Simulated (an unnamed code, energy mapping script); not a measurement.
# GdS: exchange couplings from total energies

Aim: the exchange couplings of GdS from the energies of a few collinear orders, and the ordering temperature that they give.

Calculated with the unnamed code; HSE06; plane waves, collinear spin, no spin–orbit coupling.

**1. Starting point**

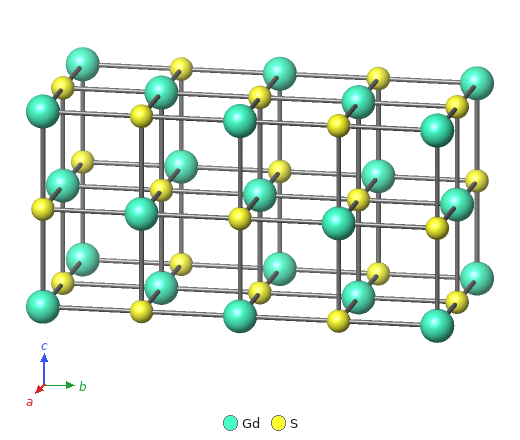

The starting structure, seen slightly off an axis (gadolinium teal, sulfur yellow). 1×2×1 cells are drawn. This picture shows the conventional cell, with its axes. Some periodic images of atoms are drawn too.

The cell comes from a database of computed structures, and need not be the one that the compound takes in experiment.

A hybrid functional removes part of the self-interaction of all shells with no element-specific parameter, at many times the cost.

**2. Run 1 (parallel; cell A, 4 atoms)**

The parallel order is the zero of energy for this cell and mesh.

Input file input.yaml:

```yaml
crystal:
  lattice:
    - [0.0, -2.795598396, -2.795598396]
    - [-2.795598396, 0.0, -2.795598396]
    - [2.795598396, 2.795598396, -5.591196792]
  atoms:
    - { symbol: Gd, position: [0.5, 0.5, 0.5], spin: 7.0 }
    - { symbol: Gd, position: [0.0, 0.0, 0.0], spin: 7.0 }
    - { symbol: S, position: [0.75, 0.75, 0.75] }
    - { symbol: S, position: [0.25, 0.25, 0.25] }
magnetization:
  spin_polarized: true
kpoints:
  mp_grid: { grid: [7, 7, 7] }
hamiltonian:
  xc: hse06
scf:
  occupations: { method: fermi_dirac, width: 0.05 }
output:
  eigenvalues: true
```

Started as:

```
$ dft run input.yaml --threads 4 --pin off --max-ram 8192MiB --backend cpu --events-out ev --progress --plain --runs-dir out
```

Numbers of over 12 decimals in the logs are rounded to 6 here.

Log:

```text
Engine: dft, aarch64-unknown-linux-gnu
Pseudopotentials: kind: paw
Pseudopotential: Gd, paw, valence charge 18, recommended cutoff 420 eV (normal), Gd.paw
Pseudopotential: S, paw, valence charge 6, recommended cutoff 420 eV (normal), S.paw
Functional definition: HSE06
  parameter a = 0.25
  parameter omega = 0.11/bohr
  exchange = pbe_x - a*pbe_x_sr(omega) + a*exact_x_sr(omega)
  correlation = pbe_c
Crystal: 4 atoms, lattice volume = 87.395 Å³
Basis set: ecut = 420 eV, 1731 PW (Γ)
Bands: 38, of which v1, the nominal top of the filled ones, is band 24 counted from 1 (23 counted from 0)
Symmetry: 24 space group operations
Space group: Fm-3m (ITA 225), of the structure as read, at distance tolerance 4.4e-5 Å
Magnetic group: BNS 225.116 (UNI 1618), of the structure as read, at distance tolerance 4.4e-5 Å
k-points: 44 of 343
Non-local potential: Gd, projectors of the file, l = 0: 3, l = 1: 2, l = 2: 2, l = 3: 3
Non-local potential: S, projectors of the file, l = 0: 2, l = 1: 2, l = 2: 2
PAW form: soft (Blöchl's): semilocal exchange-correlation on the pseudo side does not see the compensation charge
PAW frozen core: Gd, regenerated for the run's functional, and the local potential with it (the file was generated under x = pbe(κ = 0.804, μ = 0.219515), c = pbe(β = 0.066725))
PAW frozen core: S, regenerated for the run's functional, and the local potential with it (the file was generated under x = pbe(κ = 0.804, μ = 0.219515), c = pbe(β = 0.066725))
PAW one-centre angular grid: Gd, 590 points (default); XC on 96 Gauss nodes
PAW one-centre angular grid: S, 110 points (default); XC on 64 Gauss nodes
Initial density: superposition of atomic densities (chi_scale 0.1, normalization cell, long waves kept (reshape's long-wave potential 0.00 eV rms))
Starting moments: Σ|m| = 14 μB on 2 of 4 sites
Initial wavefunctions: pseudopotential atomic-orbital guess
Functional: x = pbe(κ = 0.804, μ = 0.219515), c = pbe(β = 0.066725), warm-up for x = pbe(κ = 0.804, μ = 0.219515) + 0.25 (exact − pbe) at short range (hse, ω = 0.207870 Å⁻¹), c = pbe(β = 0.066725); HSE06 as pw.x's `hse` composes it (authors' and Libxc's form: `xc: wpbeh`)
iter 1 solved again at ethr=1.67e-2 eV; its pass at ethr=1.00e-1 eV (dr2=8.01e0 eV) is discarded
SCF iter   1: F=—  HF=-20472.141198 eV  |F-HF|=—  |Δ(HF+E_count)|=         —  Δρ=2.12e-1 (↑2.12e-1 ↓1.49e-1)  dr2=7.99e0  dr2_m=2.55e1  M=12.540 μB ∫|m|=12.937 μB  β_m=0.95  ethr=1.67e-2  ⟨swp⟩=3.1  Hψ=15024  notcnv=0
Mixer restart at iter 1: flushing history
preconditioner: auto → Kerker (q_TF=auto, 2.469 Å⁻¹)  [metal: Δε(μ)=0.074 eV  Ē_g=11.114 eV  σ=0.050 eV  W_gap=0.34  n_scr=28 (ndim 8)  ℏωp=26.3 eV  f_vac=0.000  D(μ)=27.02/eV (n_scr^D=632)]
spin=Collinear: Kerker preconditioning applied to the charge; magnetization (m = ρ↑ − ρ↓) channel mixes plain (no charge-response kernel on spin).
SCF iter   2: F=—  HF=-20470.471585 eV  |F-HF|=—  |Δ(HF+E_count)|=    1.67e0  Δρ=1.02e-1 (↑5.64e-2 ↓1.02e-1)  dr2=1.09e0  dr2_m=4.93e0  M=13.663 μB ∫|m|=13.938 μB  β_m=0.61  ethr=1.66e-2  ⟨swp⟩=4.0  Hψ=8280  notcnv=0  defer=4
Mixer restart at iter 2: flushing history
SCF iter   3: F=—  HF=-20469.880692 eV  |F-HF|=—  |Δ(HF+E_count)|=   5.91e-1  Δρ=3.19e-2 (↑2.04e-2 ↓3.19e-2)  dr2=2.31e-1  dr2_m=4.81e-1  M=13.254 μB ∫|m|=13.515 μB  β_m=1.00  ethr=2.28e-3  ⟨swp⟩=3.7  Hψ=8425  notcnv=0  defer=4
SCF iter   4: F=—  HF=-20472.488283 eV  |F-HF|=—  |Δ(HF+E_count)|=    2.61e0  Δρ=9.33e-3 (↑7.38e-3 ↓9.33e-3)  dr2=1.09e-1  dr2_m=1.13e-2  M=13.257 μB ∫|m|=13.494 μB  β_m=1.00  ethr=4.82e-4  ⟨swp⟩=3.9  Hψ=7835  notcnv=0  defer=17
SCF iter   5: F=—  HF=-20474.653777 eV  |F-HF|=—  |Δ(HF+E_count)|=    2.17e0  Δρ=8.86e-3 (↑2.41e-3 ↓8.86e-3)  dr2=5.15e-2  dr2_m=1.75e-2  M=13.400 μB ∫|m|=13.619 μB  β_m=1.00  ethr=2.28e-4  ⟨swp⟩=4.6  Hψ=9509  notcnv=0  defer=16
SCF iter   6: F=—  HF=-20475.701789 eV  |F-HF|=—  |Δ(HF+E_count)|=    1.05e0  Δρ=6.16e-3 (↑2.03e-3 ↓6.16e-3)  dr2=6.73e-2  dr2_m=4.26e-3  M=13.495 μB ∫|m|=13.701 μB  β_m=1.00  ethr=1.07e-4  ⟨swp⟩=3.5  Hψ=7852  notcnv=0  defer=12
SCF iter   7: F=—  HF=-20476.266135 eV  |F-HF|=—  |Δ(HF+E_count)|=   5.64e-1  Δρ=2.62e-3 (↑2.62e-3 ↓1.54e-3)  dr2=1.65e-2  dr2_m=3.22e-4  M=13.494 μB ∫|m|=13.697 μB  β_m=0.30  ethr=1.07e-4  ⟨swp⟩=3.3  Hψ=7266  notcnv=0  defer=10
[...]
spin-set hold released at iteration 7 (site moments contracting): the magnetisation degrees of freedom join the quasi-Newton model from the next iteration; the mixer history was flushed
[...]
SCF 1 converged in 17 iterations: F = -20476.913006 eV  dr2 = 2.89e-10
  greatest PAW one-centre occupation: 0.999 electrons in one spin orbital (limit 2), on the Gd atom at site 1 (counted from 0), in its partial waves of l = 0
Initial density: handed on by an earlier stage of this run
Starting moments: Σ|m| = 14 μB on 2 of 4 sites; this step starts from the density that it was given
Initial wavefunctions: those handed on with the density
Functional: x = pbe(κ = 0.804, μ = 0.219515) + 0.25 (exact − pbe) at short range (hse, ω = 0.207870 Å⁻¹), c = pbe(β = 0.066725); HSE06 as pw.x's `hse` composes it (authors' and Libxc's form: `xc: wpbeh`)
Exchange kernel: α = 0.2500, screened, ω = 0.2079 Å⁻¹, Wigner–Seitz truncation, v(0) = 1046.9182 eV·Å³, q-mesh 7×7×7, nearest image of the exchange supercell L = 27.68 Å, pair-density grid 24×24×45, without the augmentation charges, whose exchange is taken in its separable form by FFT convolution over the k-point mesh (the finest that the files' search goes to), smooth part of the exact exchange by density-matrix convolution
Frozen-core exchange: fock
[...]
preconditioner: auto → Kerker (q_TF=auto, 2.469 Å⁻¹)  [metal: Δε(μ)=0.088 eV  Ē_g=15.397 eV  σ=0.050 eV  W_gap=0.37  n_scr=28 (ndim 8)  ℏωp=26.3 eV  f_vac=0.000  D(μ)=1.23/eV (n_scr^D=2)]
spin=Collinear: Kerker preconditioning applied to the charge; magnetization (m = ρ↑ − ρ↓) channel mixes plain (no charge-response kernel on spin).
[...]
SCF iter   4: F=—  HF=-20483.459659 eV  |F-HF|=—  |Δ(HF+E_count)|=   2.19e-3  Δρ=8.84e-4 (↑8.84e-4 ↓7.85e-4)  dr2=1.98e-3  dr2_m=1.07e-4  M=14.275 μB ∫|m|=14.414 μB  β_m=0.80  ethr=9.92e-6  ⟨swp⟩=3.9  Hψ=8951  notcnv=0
SCF iter   5: F=—  HF=-20483.461283 eV  |F-HF|=—  |Δ(HF+E_count)|=   1.62e-3  Δρ=2.45e-4 (↑2.45e-4 ↓1.94e-4)  dr2=8.96e-5  dr2_m=2.65e-5  M=14.308 μB ∫|m|=14.452 μB  β_m=0.84  ethr=3.79e-6  ⟨swp⟩=4.0  Hψ=8673  notcnv=0
SCF iter   6: F=-20483.461312 eV  HF=-20483.461302 eV  |F-HF|=9.76e-6  |Δ(HF+E_count)|=   1.89e-5  Δρ=1.37e-4 (↑1.37e-4 ↓1.14e-4)  dr2=2.04e-5  dr2_m=9.85e-6  M=14.322 μB ∫|m|=14.467 μB  ethr=1.29e-7  ⟨swp⟩=4.1  Hψ=10001  notcnv=0
SCF 2 stopped early in 6 iterations: F = -20483.461312 eV  dr2 = 2.04e-5
  greatest PAW one-centre occupation: 1.001 electrons in one spin orbital (limit 2), on the Gd atom at site 1 (counted from 0), in its partial waves of l = 0
hybrid outer 1: dexx = +1.434e-1 eV, tail = 7.08e-4 eV
Exchange kernel: α = 0.2500, screened, ω = 0.2079 Å⁻¹, Wigner–Seitz truncation, v(0) = 1046.9182 eV·Å³, q-mesh 7×7×7, nearest image of the exchange supercell L = 27.68 Å, pair-density grid 24×24×45, without the augmentation charges, whose exchange is taken in its separable form by FFT convolution over the k-point mesh (the finest that the files' search goes to), smooth part of the exact exchange by density-matrix convolution
Frozen-core exchange: fock
SCF iter   1: F=—  HF=-20483.460781 eV  |F-HF|=—  |Δ(HF+E_count)|=         —  Δρ=7.35e-5 (↑7.35e-5 ↓7.02e-5)  dr2=2.20e-5  dr2_m=7.57e-7  M=14.328 μB ∫|m|=14.474 μB  β_m=0.30  ethr=7.38e-6  ⟨swp⟩=4.7  Hψ=7652  notcnv=0
preconditioner: auto → Kerker (q_TF=auto, 2.469 Å⁻¹)  [metal: Δε(μ)=0.023 eV  Ē_g=15.547 eV  σ=0.050 eV  W_gap=0.11  n_scr=28 (ndim 8)  ℏωp=26.3 eV  f_vac=0.000  D(μ)=2.11/eV (n_scr^D=16)]
spin=Collinear: Kerker preconditioning applied to the charge; magnetization (m = ρ↑ − ρ↓) channel mixes plain (no charge-response kernel on spin).
SCF iter   2: F=—  HF=-20483.460815 eV  |F-HF|=—  |Δ(HF+E_count)|=   3.43e-5  Δρ=9.66e-5 (↑9.66e-5 ↓6.53e-5)  dr2=2.35e-5  dr2_m=1.27e-6  M=14.330 μB ∫|m|=14.477 μB  β_m=0.30  ethr=3.94e-8  ⟨swp⟩=5.0  Hψ=9608  notcnv=0
SCF iter   3: F=—  HF=-20483.460817 eV  |F-HF|=—  |Δ(HF+E_count)|=   1.25e-6  Δρ=8.16e-5 (↑8.16e-5 ↓5.27e-5)  dr2=1.52e-5  dr2_m=1.04e-6  M=14.331 μB ∫|m|=14.478 μB  β_m=0.65  ethr=3.94e-8  ⟨swp⟩=2.8  Hψ=5604  notcnv=0  defer=7
iter 4 solved again at ethr=1.21e-9 eV; its pass at ethr=3.16e-8 eV (dr2=5.80e-7 eV) is discarded
SCF iter   4: F=—  HF=-20483.460818 eV  |F-HF|=—  |Δ(HF+E_count)|=   8.61e-7  Δρ=2.09e-5 (↑1.91e-5 ↓2.09e-5)  dr2=6.50e-7  dr2_m=1.21e-7  M=14.334 μB ∫|m|=14.481 μB  β_m=0.69  ethr=1.21e-9  ⟨swp⟩=5.2  Hψ=15552  notcnv=0  defer=33
SCF iter   5: F=—  HF=-20483.460818 eV  |F-HF|=—  |Δ(HF+E_count)|=   1.52e-7  Δρ=1.12e-5 (↑1.03e-5 ↓1.12e-5)  dr2=1.70e-7  dr2_m=4.52e-8  M=14.335 μB ∫|m|=14.482 μB  β_m=0.84  ethr=1.21e-9  ⟨swp⟩=4.6  Hψ=7016  notcnv=0  defer=24
SCF iter   6: F=-20483.460818 eV  HF=-20483.460818 eV  |F-HF|=1.98e-9  |Δ(HF+E_count)|=   2.49e-7  Δρ=4.02e-6 (↑4.02e-6 ↓2.93e-6)  dr2=1.51e-8  dr2_m=3.64e-9  M=14.336 μB ∫|m|=14.483 μB  ethr=3.24e-10  ⟨swp⟩=4.5  Hψ=9432  notcnv=0  defer=2
SCF 3 converged in 6 iterations: F = -20483.460818 eV  dr2 = 1.51e-8
hybrid outer 2: dexx = +4.089e-5 eV, tail = 3.72e-7 eV, Δε = 2.20e-2 eV (about 6.78e-4 eV left of the loop's levels)
this state was not tested for a lower state beside it, because the functional holds exact exchange (a hybrid, or Hartree-Fock), whose exchange loop this test does not read (fock_operator); the stability check (scf.self_checks: high) cannot read this state: a pseudopotential is PAW: the check reads norm-conserving sets alone
hybrid SCF converged: 2 outer / 12 inner (+17 warm-up), last move |dexx| = 4.09e-5 eV, tail = 3.72e-7 eV
Magnetization: 14.3355 μB (31.1678 up, 16.8322 down)
Absolute magnetization: 14.4831 μB (∫|ρ↑−ρ↓|, with the PAW one-centre terms)
Spin contamination: 0.0205 ħ² per cell (⟨S²⟩ above its minimum at these occupations)
Per-site moments (μB) at R_I (Å): [(7.044011, 1.15318433835), (7.044011, 1.153184), (-0.034757, 1.153184), (-0.034757, 1.15318433835)]
Free energy (F): -20483.460817 eV
Frozen-core exchange: fock
Harris-Foulkes:  -20483.460817 eV  (|F-HF|=1.98e-9)
Internal energy: -20483.444396 eV  (E = F + TS)
E sigma→0 (E₀):  -20483.452606 eV
Entropy (-TS):   -0.016422 eV (-4.105 meV/atom)
Fermi energy:    14.102261 eV
--- Per-component energies (eV) ---
  E_band       = -71.439183
  E_kinetic    = 1022.928279
  E_local      = -4287.766880  (includes V_loc(G=0)·N_el)
  E_nonlocal   = 627.561383
  E_hartree    = 1776.314894
  E_xc         = -531.725027
  E_vxc        = -546.526661  (∫ρ·V_xc dr)
  E_exx        = -139.717315  (= α·E_x^exact, valence–valence)
  E_paw        = -14094.667758  (= ΣΔE_a)
  E_vpaw       = -160.826499  (= ΣTr[D̂ρ^β])
  E_aug_tail   = 0.000004  (compensation charges beyond the density's cutoff)
  E_ewald      = -4857.057007
  E_core_change = 0.685031  (= ΣΔE_core)
  E_smearing   = -0.016422  (= −TS)
  E_closure    = -0.000000  (closes the sum)
  Σ components = -20483.460817   (vs F -20483.460817, Δ=0.00e0)
--- Band table (eV; the first three rows and the last of 88) ---
  k-point 0 ↑: bands = [... 20 lower, 5.2086, 5.2086, 5.2103, 5.2182, 5.8789, 7.8198, 7.8198, 10.1341, ... 10 higher]
  k-point 1 ↑: bands = [... 20 lower, 5.2055, 5.2055, 5.2085, 5.2102, 6.0809, 7.9010, 7.9010, 9.7975, ... 10 higher]
  k-point 2 ↑: bands = [... 20 lower, 5.1969, 5.1969, 5.2088, 5.2099, 6.5853, 8.1371, 8.1371, 9.0252, ... 10 higher]
  k-point 43 ↓: bands = [... 20 lower, 16.8176, 16.8814, 16.9796, 16.9815, 17.0484, 17.0577, 17.2216, 17.2225, ... 10 higher]
```

Run time: 2.1 min. Hardware: 4 threads of Arm Neoverse V1, shared host; peak memory 4.7 GiB; 7.9 min of CPU time.

Reading the cycles: dr2 is the Hartree energy of the density residual (eV), the measure of convergence; HF is the Harris–Foulkes estimate of the energy, which meets the free energy F at convergence.

Spin moment in the sphere by atom:

```
atom  spin moment in the sphere (μB)
 Gd1                            7.04
 Gd2                            7.04
  S3                           -0.03
  S4                           -0.03
```

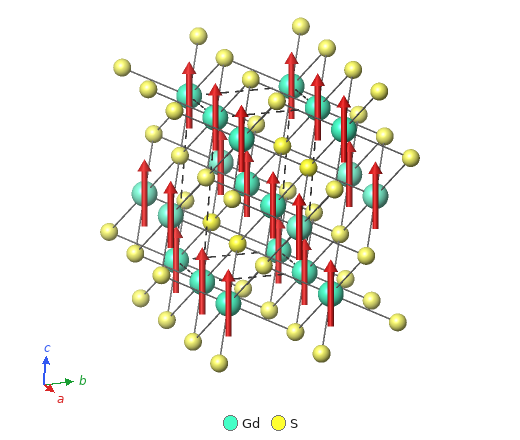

Spin moment in the sphere as arrows, the longest 7.04 μB. Up and down stand for the sign. Arrows give size and sign along the axis of quantisation, drawn up and down the page. 2×1×1 cells are drawn. Some periodic images of atoms are drawn too.

The run ends ferromagnetic.

**3. Compensated +− start in cell A (4 atoms)**

This order reverses 6 of the 12 neighbours at 3.95 Å and 6 of the 6 neighbours at 5.59 Å, counted for an average magnetic atom.

Changes to input.yaml since step 2:

```diff
@@ -7,3 +7,3 @@
     - { symbol: Gd, position: [0.5, 0.5, 0.5], spin: 7.0 }
-    - { symbol: Gd, position: [0.0, 0.0, 0.0], spin: 7.0 }
+    - { symbol: Gd, position: [0.0, 0.0, 0.0], spin: -7.0 }
     - { symbol: S, position: [0.75, 0.75, 0.75] }
```

Log:

```text
[...]
Crystal: 4 atoms, lattice volume = 87.395 Å³
Basis set: ecut = 420 eV, 1731 PW (Γ)
Bands: 38, of which v1, the nominal top of the filled ones, is band 24 counted from 1 (23 counted from 0)
Symmetry: 12 space group operations
[...]
k-points: 44 of 343
[...]
Starting moments: Σ|m| = 14 μB on 2 of 4 sites
Starting magnetic order: antiferromagnet; a translation exchanges its spin sublattices: spin-degenerate at every k-point
[...]
the translation (0.5, 0.5, 0.5) carries every atom to within crystal.symmetry.tolerance of an atom of its element with the starting moment reversed, but both spin channels are solved: under a hybrid functional one channel is solved only on norm-conserving pseudopotentials (hamiltonian.pseudopotentials.kind)
[...]
SCF iter  22: F=-20476.977751 eV  HF=-20476.977751 eV  |F-HF|=3.64e-12  |Δ(HF+E_count)|=  2.18e-11  Δρ=4.99e-8 (↑4.60e-8 ↓4.99e-8)  dr2=3.86e-12  dr2_m=9.47e-13  M=-0.000 μB ∫|m|=14.101 μB  ethr=1.60e-12  ⟨swp⟩=4.4  Hψ=6546  notcnv=0
SCF 1 converged in 22 iterations: F = -20476.977751 eV  dr2 = 3.86e-12
[...]
Frozen-core exchange: fock
[...]
SCF 2 stopped early in 6 iterations: F = -20483.533189 eV  dr2 = 1.11e-5
[...]
hybrid outer 1: dexx = +1.136e-1 eV, tail = 5.94e-4 eV
[...]
Frozen-core exchange: fock
[...]
SCF 3 converged in 5 iterations: F = -20483.532952 eV  dr2 = 7.49e-9
[...]
Magnetization: 0.0000 μB (24.0000 up, 24.0000 down)
Absolute magnetization: 14.7249 μB (∫|ρ↑−ρ↓|, with the PAW one-centre terms)
[...]
Per-site moments (μB) at R_I (Å): [(7.092767, 1.15318433835), (-7.092765, 1.153184), (2.696422627863772e-7, 1.153184), (2.696422635769692e-7, 1.15318433835)]
Free energy (F): -20483.532949 eV
Frozen-core exchange: fock
[...]
Internal energy: -20483.520071 eV  (E = F + TS)
E sigma→0 (E₀):  -20483.526510 eV
Entropy (-TS):   -0.012879 eV (-3.220 meV/atom)
Fermi energy:    14.051318 eV
[...]
--- Band table (eV; the first three rows and the last of 88) ---
  k-point 0 ↑: bands = [... 20 lower, 9.9025, 9.9184, 9.9184, 13.9528, 13.9681, 13.9681, 15.1153, 15.1153, ... 10 higher]
  k-point 1 ↑: bands = [... 20 lower, 9.6123, 9.7667, 9.7667, 13.9666, 14.0698, 14.0698, 15.3409, 15.3409, ... 10 higher]
  k-point 2 ↑: bands = [... 20 lower, 8.9237, 9.3984, 9.3984, 13.9719, 14.3375, 14.3375, 15.2590, 15.9155, ... 10 higher]
  k-point 43 ↓: bands = [... 20 lower, 8.0966, 8.3713, 8.4124, 13.8630, 14.0644, 16.3832, 16.6303, 16.9098, ... 10 higher]
```

Wall time 2.3 min (4 threads); peak memory 4.6 GiB.

Spin moment in the sphere by atom:

```
atom  spin moment in the sphere (μB)
 Gd1                            7.09
 Gd2                           -7.09
  S3                            0.00
  S4                            0.00
```

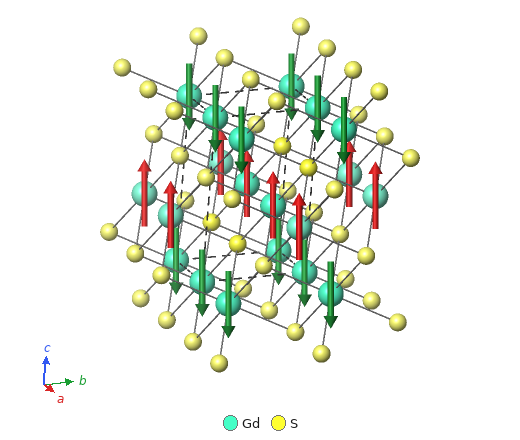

Spin moment in the sphere as arrows, the longest 7.09 μB. Up and down stand for the sign. Arrows give size and sign along the axis of quantisation, drawn up and down the page. The two directions have two colours. 2×1×1 cells are drawn. Some periodic images of atoms are drawn too.

The run ends antiferromagnetic, 36.95 meV a magnetic atom below the parallel order of its cell (energies taken at zero occupation width, not the printed F).

(Part 1 of 2 ends here.)

[Logs and program files are shortened in this print: banners, set-up blocks, solver, clock and traceback lines can be left out without a mark of their own.]

[Logs are printed without paths, hosts, clocks, repeated set-up lines and the standing remarks that a program may print on its own settings, such as how far it seeks lower states.]

[Hosts, paths, dates, database ids (printed as entryN), source tags and the programs' standing remarks are cut or masked in the printed files.]

[Where a cell is said to come from a database of computed structures, the database is the Materials Project.]
